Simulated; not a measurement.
**Geometry relaxation, with input and output: W2S5 (charge −2) (part 1 of 2)**

System: W2S5 (defect cell, 14 atoms in the cell, total charge −2).
Method: DFT PBE, scalar-relativistic, plane waves, PAW, spin-polarised.

The structure derives from a Materials Project entry. It belongs to a series of runs on one base structure; here: W vacancy (site a), charge -2, atoms relaxed at the host's cell, started again with a moment of 2 μB.

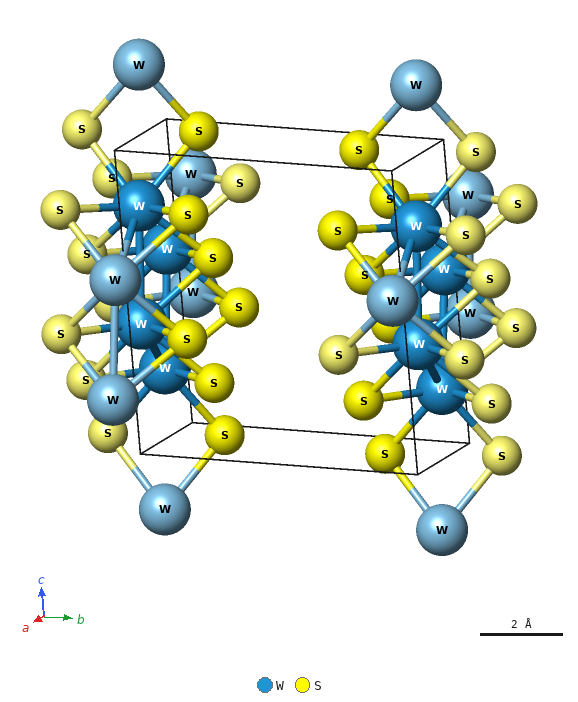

**Figure 1.** The structure as given in the input (ball-and-stick view of the cell of the calculation, seen slightly off an axis; neighbours outside the cell are drawn fainter). An atom can appear more than once, as a periodic image.

### Input file
```yaml
crystal:
  lattice:
    - [4.7816210048, -2.7606701743, 0.0]
    - [1.5938736683, -0.9202233914, -7.4744489262]
    - [6.375494673, 5.5213403485, 0.0]
  atoms:
    - { symbol: W, position: [0.4078765414, 0.9980226785, 0.2207738308] }
    - { symbol: W, position: [0.7858748755, 1.0011446696, 0.4073676281] }
    - { symbol: W, position: [0.1932425036, 1.0011446696, 0.5926323719] }
    - { symbol: W, position: [0.6286503722, 0.9980226785, 0.7792261692] }
    - { symbol: S, position: [0.4755342007, 0.7847644397, 1.0], spin: 0.333 }
    - { symbol: S, position: [0.8041741858, 0.7879767425, 0.2091223561], spin: 0.333 }
    - { symbol: S, position: [0.1866903326, 0.7873827786, 0.3995678396] }
    - { symbol: S, position: [0.5862581722, 0.7873827786, 0.6004321604] }
    - { symbol: S, position: [0.0132965419, 0.7879767425, 0.7908776439], spin: 0.333 }
    - { symbol: S, position: [0.2845079222, 0.1700583914, 1.0], spin: 0.333 }
    - { symbol: S, position: [0.6419906834, 0.2197351951, 0.2118898163], spin: 0.333 }
    - { symbol: S, position: [0.0414268745, 0.2140926938, 0.3979919708] }
    - { symbol: S, position: [0.4394188453, 0.2140926938, 0.6020080292] }
    - { symbol: S, position: [0.8538804997, 0.2197351951, 0.7881101837], spin: 0.333 }
  host:
    lattice:
      - [1.5938736683, 0.9202233914, 7.4744489262]
      - [-1.5938736683, 0.9202233914, 7.4744489262]
      - [0.0, -1.8404467828, 7.4744489262]
    atoms:
      - { symbol: W, position: [0.0006774492, 0.0006774492, 0.0006774492] }
      - { symbol: S, position: [0.4040742748, 0.4040742748, 0.4040742748] }
      - { symbol: S, position: [0.263948276, 0.263948276, 0.263948276] }
total_charge: -2
basis:
  ecutwfc: 420
  xc_grid: 2
kpoints:
  mp_grid: { grid: [1, 1, 1], shift: [0.0, 0.0, 0.0] }
hamiltonian:
  xc: pbe
scf:
  occupations: { method: gaussian, width: 0.01 }
output:
  forces: true
  stress: false
  eigenvalues: true
  populations: true
  charged_corrections:
    defect_position: [0.00067745, 0.99796765, 1.0]
    epsilon: [[11.5894, 0.0, 0.0], [0.0, 11.5894, 0.0], [0.0, 0.0, 3.2073]]
magnetization:
  spin_polarized: true
relax:
  adjacent_minimum: "off"
  f_tol: 0.025
  max_steps: 45
```

Command:
```bash
dft run input.yaml --threads 4 --pin off --max-ram 10240MiB --backend cpu --events-out ev --progress --plain --runs-dir out
```

### What the program printed
```
Engine: dft, aarch64-unknown-linux-gnu
Pseudopotentials: kind: paw
Pseudopotential: W, paw, valence charge 14, recommended cutoff 420 eV (normal), W.paw
Pseudopotential: S, paw, valence charge 6, recommended cutoff 420 eV (normal), S.paw
Functional definition: PBE
  parameter kappa = 0.804
  parameter beta = 0.06672455060314922
  exchange = pbe_x(kappa = kappa, mu = beta*pi^2/3)
  correlation = pbe_c(beta = beta)
Crystal: 14 atoms, lattice volume = 328.888 Å³
Basis set: ecut = 420 eV, 6405 PW (Γ), exchange–correlation on 80×108×120 points (8 copies of the dense FFT grid, shifted against one another)
Bands: 74, of which v1, the nominal top of the filled ones, is band 59 counted from 1 (58 counted from 0)
Symmetry: 2 space group operations
Space group: Cm (ITA 8), of the structure as read, at distance tolerance 6.9e-5 Å
Magnetic group: BNS 8.32 (UNI 39), of the structure as read, at distance tolerance 6.9e-5 Å
k-points: 1
Non-local potential: W, projectors of the file, l = 0: 3, l = 1: 2, l = 2: 2, l = 3: 1
Non-local potential: S, projectors of the file, l = 0: 2, l = 1: 2, l = 2: 2
PAW form: soft (Blöchl's): semilocal exchange-correlation on the pseudo side does not see the compensation charge
PAW one-centre angular grid: W, 590 points (default); XC on 64 Gauss nodes
PAW one-centre angular grid: S, 110 points (default); XC on 64 Gauss nodes
Initial density: superposition of atomic densities (chi_scale 0.1, normalization cell)
Starting moments: Σ|m| = 1.998 μB on 6 of 14 sites
Initial wavefunctions: pseudopotential atomic-orbital guess
Functional: x = pbe(κ = 0.804, μ = 0.2195149727645171), c = pbe(β = 0.06672455060314922)
SCF iter   1: F=—  HF=-50550.001720 eV  |F-HF|=—  |Δ(HF+E_count)|=         —  Δρ=3.19e-2 (↑2.92e-2 ↓3.19e-2)  dr2=2.66e1  dr2_m=6.91e-2  M=0.461 μB ∫|m|=0.608 μB  β_m=0.30  ethr=3.10e-3  ⟨swp⟩=6.0  Hψ=617  notcnv=0
Mixer restart at iter 1: flushing history
preconditioner: auto → Resta (q_TF=auto, 2.300 Å⁻¹)  ε∞=5.7  [insulator: Δε(μ)=0.010 eV  Ē_g=8.780 eV  σ=0.010 eV  W_gap=0.54  n_scr=58 (ndim 8)  ℏωp=19.0 eV  f_vac=0.157  D(μ)=85.95/eV (n_scr^D=1790)  ε∞_Penn≈5.7]
spin=Collinear: Resta preconditioning applied to the charge; magnetization (m = ρ↑ − ρ↓) channel mixes plain (no charge-response kernel on spin).
SCF iter   2: F=—  HF=-50551.273237 eV  |F-HF|=—  |Δ(HF+E_count)|=    1.27e0  Δρ=1.77e-2 (↑1.68e-2 ↓1.77e-2)  dr2=5.85e0  dr2_m=4.98e-2  M=0.000 μB ∫|m|=0.491 μB  β_m=0.43  ethr=3.10e-3  ⟨swp⟩=4.0  Hψ=315  notcnv=0  defer=18
SCF iter   3: F=—  HF=-50552.624971 eV  |F-HF|=—  |Δ(HF+E_count)|=    1.35e0  Δρ=6.43e-3 (↑5.99e-3 ↓6.43e-3)  dr2=5.00e-1  dr2_m=8.87e-3  M=0.000 μB ∫|m|=0.327 μB  β_m=0.62  ethr=3.10e-3  ⟨swp⟩=3.5  Hψ=270  notcnv=0  defer=18
SCF iter   4: F=—  HF=-50552.695308 eV  |F-HF|=—  |Δ(HF+E_count)|=   7.03e-2  Δρ=2.67e-3 (↑2.62e-3 ↓2.67e-3)  dr2=1.90e-1  dr2_m=1.07e-3  M=0.000 μB ∫|m|=0.165 μB  β_m=0.57  ethr=4.24e-4  ⟨swp⟩=3.0  Hψ=224  notcnv=0  defer=18
SCF iter   5: F=—  HF=-50552.671612 eV  |F-HF|=—  |Δ(HF+E_count)|=         —  Δρ=1.14e-3 (↑1.14e-3 ↓8.99e-4)  dr2=2.01e-2  dr2_m=4.53e-4  M=0.000 μB ∫|m|=0.086 μB  β_m=0.57  ethr=1.61e-4  ⟨swp⟩=3.5  Hψ=242  notcnv=0  defer=18
Mixer restart at iter 5: flushing history
SCF iter   6: F=—  HF=-50552.679076 eV  |F-HF|=—  |Δ(HF+E_count)|=   7.46e-3  Δρ=6.74e-4 (↑6.74e-4 ↓5.78e-4)  dr2=1.09e-2  dr2_m=1.77e-4  M=0.000 μB ∫|m|=0.063 μB  β_m=0.58  ethr=1.70e-5  ⟨swp⟩=3.0  Hψ=234  notcnv=0  defer=18
SCF iter   7: F=—  HF=-50552.680264 eV  |F-HF|=—  |Δ(HF+E_count)|=   1.19e-3  Δρ=4.45e-4 (↑4.45e-4 ↓3.39e-4)  dr2=3.75e-3  dr2_m=8.41e-5  M=0.000 μB ∫|m|=0.051 μB  β_m=0.64  ethr=9.24e-6  ⟨swp⟩=3.0  Hψ=228  notcnv=0  defer=18
SCF iter   8: F=—  HF=-50552.681032 eV  |F-HF|=—  |Δ(HF+E_count)|=   7.67e-4  Δρ=1.10e-4 (↑9.49e-5 ↓1.10e-4)  dr2=2.90e-4  dr2_m=1.08e-5  M=0.000 μB ∫|m|=0.026 μB  β_m=0.82  ethr=3.18e-6  ⟨swp⟩=2.0  Hψ=231  notcnv=0  defer=18
SCF iter   9: F=—  HF=-50552.681190 eV  |F-HF|=—  |Δ(HF+E_count)|=   1.59e-4  Δρ=5.80e-5 (↑5.80e-5 ↓4.19e-5)  dr2=8.12e-5  dr2_m=2.16e-6  M=0.000 μB ∫|m|=0.013 μB  β_m=0.80  ethr=2.46e-7  ⟨swp⟩=2.0  Hψ=220  notcnv=0  defer=18
SCF iter  10: F=—  HF=-50552.681209 eV  |F-HF|=—  |Δ(HF+E_count)|=   1.84e-5  Δρ=2.38e-5 (↑2.38e-5 ↓2.21e-5)  dr2=1.20e-5  dr2_m=6.02e-7  M=0.000 μB ∫|m|=0.007 μB  β_m=0.82  ethr=6.88e-8  ⟨swp⟩=2.0  Hψ=220  notcnv=0  defer=18
SCF iter  11: F=—  HF=-50552.681213 eV  |F-HF|=—  |Δ(HF+E_count)|=   4.68e-6  Δρ=1.27e-5 (↑1.27e-5 ↓8.12e-6)  dr2=1.49e-6  dr2_m=1.69e-7  M=0.000 μB ∫|m|=0.004 μB  β_m=0.91  ethr=1.02e-8  ⟨swp⟩=2.0  Hψ=224  notcnv=0  defer=18
SCF iter  12: F=—  HF=-50552.681215 eV  |F-HF|=—  |Δ(HF+E_count)|=   1.63e-6  Δρ=4.90e-6 (↑2.66e-6 ↓4.90e-6)  dr2=2.41e-7  dr2_m=2.18e-8  M=0.000 μB ∫|m|=0.002 μB  β_m=0.96  ethr=1.26e-9  ⟨swp⟩=10.5  Hψ=670  notcnv=0
SCF iter  13: F=-50552.681215 eV  HF=-50552.681215 eV  |F-HF|=3.33e-8  |Δ(HF+E_count)|=   1.48e-7  Δρ=2.53e-6 (↑9.09e-7 ↓2.53e-6)  dr2=6.15e-8  dr2_m=4.65e-9  M=0.000 μB ∫|m|=0.001 μB  ethr=2.05e-10  ⟨swp⟩=2.0  Hψ=274  notcnv=0
WARN: the starting moments were not kept: the SCF closed with an absolute magnetisation of 8.4e-4 μB, where they sum to 1.998 μB in size (6 sites). That is at most 0.1 of that sum. Measured as dr2_m measures the in/out step, that magnetisation stands 3.1e-8 eV from none, at or under the dr2_threshold of 1.6e-5 eV: it is no larger than a step whose dr2_m would equal this threshold. The system may hold no moment; this SCF shows only that its start led to no more than that. To try another start: raise the starting moments (crystal.atoms[].spin, magnetization.per_species, magnetization.initial_magnetization, or on a non-collinear deck that types none of these the spinor_matrix: blocks that start its atoms; where the total moment is fixed, keep their sum and leave initial_magnetization as it is; typed ones take the place of any that the run laid by itself, positive ones on a crystal's lanthanoids without a Hubbard term where scf.initial_density.shell_occupations: [] is typed) or, if the notice of its spin-set hold's release reads "site moments contracting" or "site moments show no strong build", lengthen the hold (scf.mixing.spin_hold: { on: { confirm: 4 } }). Each may lead to a state that holds a moment. A second SCF, from the converged charge density, with the starting moments and any scf.initial_density.shell_occupations laid on it anew, would have followed, and was not run: the deck does not ask for one (magnetization.retry_lost_moments is false, the default). To let it run, set magnetization.retry_lost_moments: true and run the deck again, where that key's refused combinations let it; where memory then withholds it, that run's warning says so.
SCF 1 converged in 13 iterations: F = -50552.681215 eV  dr2 = 6.15e-8
  greatest PAW one-centre occupation: 0.999 electrons in one spin orbital (limit 2), on the W atom at site 3 (counted from 0), in its partial waves of l = 0
relax step   1: F+E_penalty+E_count = -50552.68121501 eV  Δ(F+E_penalty+E_count) = +0.000e0 eV  max|allowed force component| = 1.872e-2 eV/Å  Δτ_max = 0.0000 Å  (13 SCF iters, dr2 threshold 1.56e-5 eV, accepted)
Initial density: handed on by an earlier stage of this run
Starting moments: Σ|m| = 1.998 μB on 6 of 14 sites; this step starts from the density that it was given
Initial wavefunctions: those handed on with the density
iter 1 solved again at ethr=1.81e-11 eV; its pass at ethr=3.10e-3 eV (dr2=2.14e-8 eV) is discarded
SCF iter   1: F=—  HF=-50552.681215 eV  |F-HF|=—  |Δ(HF+E_count)|=         —  Δρ=2.31e-6 (↑1.35e-6 ↓2.31e-6)  dr2=2.18e-8  dr2_m=8.20e-9  M=0.000 μB ∫|m|=0.001 μB  β_m=0.65  ethr=1.81e-11  ⟨swp⟩=1.0  Hψ=360  notcnv=0
preconditioner: auto → Resta (q_TF=auto, 2.300 Å⁻¹)  ε∞=6.4  [insulator: Δε(μ)=0.308 eV  Ē_g=8.146 eV  σ=0.010 eV  W_gap=1.00  n_scr=58 (ndim 8)  ℏωp=19.0 eV  f_vac=0.164  D(μ)=0.00/eV (n_scr^D=0)  ε∞_Penn≈6.4]
spin=Collinear: Resta preconditioning applied to the charge; magnetization (m = ρ↑ − ρ↓) channel mixes plain (no charge-response kernel on spin).
iter 2 did not close the SCF: its close was put off for a magnetic moment that had not settled (scf_convergence_deferred on its scf_iter line)
SCF iter   2: F=-50552.681215 eV  HF=-50552.681215 eV  |F-HF|=3.12e-9  |Δ(HF+E_count)|=   1.16e-8  Δρ=1.27e-6 (↑9.11e-7 ↓1.27e-6)  dr2=7.29e-9  dr2_m=2.95e-9  M=0.000 μB ∫|m|=0.001 μB  β_m=0.65  ethr=1.81e-11  ⟨swp⟩=2.0  Hψ=387  notcnv=0
iter 3 did not close the SCF: its close was put off for a magnetic moment that had not settled (scf_convergence_deferred on its scf_iter line)
SCF iter   3: F=-50552.681215 eV  HF=-50552.681215 eV  |F-HF|=3.65e-9  |Δ(HF+E_count)|=   1.11e-8  Δρ=8.78e-7 (↑8.78e-7 ↓5.50e-7)  dr2=6.64e-9  dr2_m=1.08e-9  M=0.000 μB ∫|m|=0.000 μB  β_m=0.77  ethr=6.18e-12  ⟨swp⟩=1.5  Hψ=391  notcnv=0
iter 4 did not close the SCF: its close was put off for a magnetic moment that had not settled (scf_convergence_deferred on its scf_iter line)
SCF iter   4: F=-50552.681215 eV  HF=-50552.681215 eV  |F-HF|=3.73e-9  |Δ(HF+E_count)|=   3.67e-9  Δρ=6.76e-7 (↑6.76e-7 ↓2.27e-7)  dr2=4.77e-9  dr2_m=3.39e-10  M=0.000 μB ∫|m|=0.000 μB  β_m=0.88  ethr=5.63e-12  ⟨swp⟩=1.0  Hψ=382  notcnv=0
SCF iter   5: F=-50552.681215 eV  HF=-50552.681215 eV  |F-HF|=9.90e-10  |Δ(HF+E_count)|=  6.55e-10  Δρ=3.51e-7 (↑1.55e-7 ↓3.51e-7)  dr2=1.24e-9  dr2_m=1.09e-10  M=0.000 μB ∫|m|=0.000 μB  ethr=4.04e-12  ⟨swp⟩=1.0  Hψ=397  notcnv=0
the starting moments were not kept: the SCF closed with an absolute magnetisation of 1.2e-4 μB, where they sum to 1.998 μB in size (6 sites). That is at most 0.1 of that sum. Measured as dr2_m measures the in/out step, that magnetisation stands 6.5e-10 eV from none, at or under the dr2_threshold of 1.0e-7 eV: it is no larger than a step whose dr2_m would equal this threshold.
SCF 2 converged in 5 iterations: F = -50552.681215 eV  dr2 = 1.24e-9
relax step   2: F+E_penalty+E_count = -50552.68121507 eV  Δ(F+E_penalty+E_count) = -5.576e-8 eV  max|allowed force component| = 1.868e-2 eV/Å  Δτ_max = 0.0000 Å  (5 SCF iters, accepted)
```

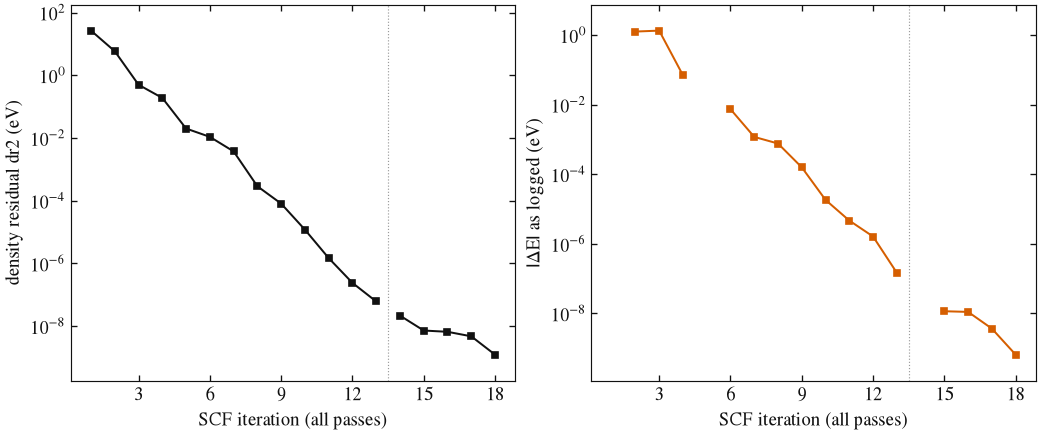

**Figure 2.** Convergence of the self-consistent field: density residual dr2 and size of the energy change against the SCF iteration. The dotted lines part the SCF passes of the relaxation: geometry steps, rejected trials and re-solves on a re-selected basis. The passes take 13 and 5 iterations.

The PBE relaxation behind this (14 atoms in its input) took 3.9 s (wall time) on 4 threads of Arm Neoverse V2, with a peak memory of 0.5 GiB. The machine was shared, so the time is rough. The program was a development build.
